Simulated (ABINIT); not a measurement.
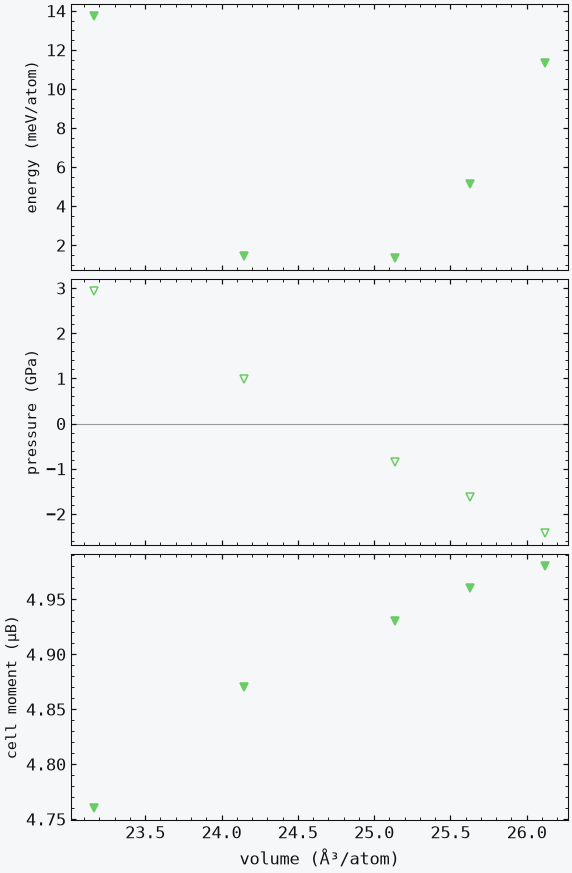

The plot gives the computed energy, pressure and cell moment against volume for MnSe, space group F-43m (No. 216).

Structure:
```cif
data_structure
_symmetry_space_group_name_H-M 'P 1'
_symmetry_Int_Tables_number 1
_cell_length_a 4.1154
_cell_length_b 4.1154
_cell_length_c 4.1154
_cell_angle_alpha 60.000
_cell_angle_beta 60.000
_cell_angle_gamma 60.000
_cell_volume 49.28
loop_
_atom_site_label
_atom_site_type_symbol
_atom_site_fract_x
_atom_site_fract_y
_atom_site_fract_z
_atom_site_occupancy
Se1 Se 0.75000 0.75000 0.75000 1
Mn1 Mn 0.00000 0.00000 0.00000 1
```

How it was computed, with ABINIT 10.8.3: plane-wave DFT, collinear spins; energies at scaled volumes of the given cell, shape and fractions fixed, counted from the fit's minimum, third-order Birch-Murnaghan fit. Level: PBEsol, collinear spin.

| setting | value |
| --- | --- |
| k mesh | 8×8×8 |
| occupations | Fermi–Dirac |
| smearing width | 0.05 eV |
| potentials | PseudoDojo NC SR PBEsol v0.4.1 standard |
| wave cutoff | 1306 eV |

The points at volume 23.66 Å³/atom and 24.64 Å³/atom are left out of the plot. What values does the calculation give there?

```
volume (Å³/atom)  energy (meV/atom)  pressure (GPa)  cell moment (μB)
           23.66               6.07            2.00              4.83
           24.64              -0.04           -0.04              4.89
```

Caveats: pressures at fixed basis lie under the slope of the energies.

Run time: the PBEsol equation of state behind this (2 atoms in its input) took 18 min of wall time on 4 MPI ranks of Intel Xeon Platinum 8375C (Ice Lake). Command: `mpirun --bind-to none -np 4 abinit run.abi > log 2>&1`. The host was shared, so the time is rough.
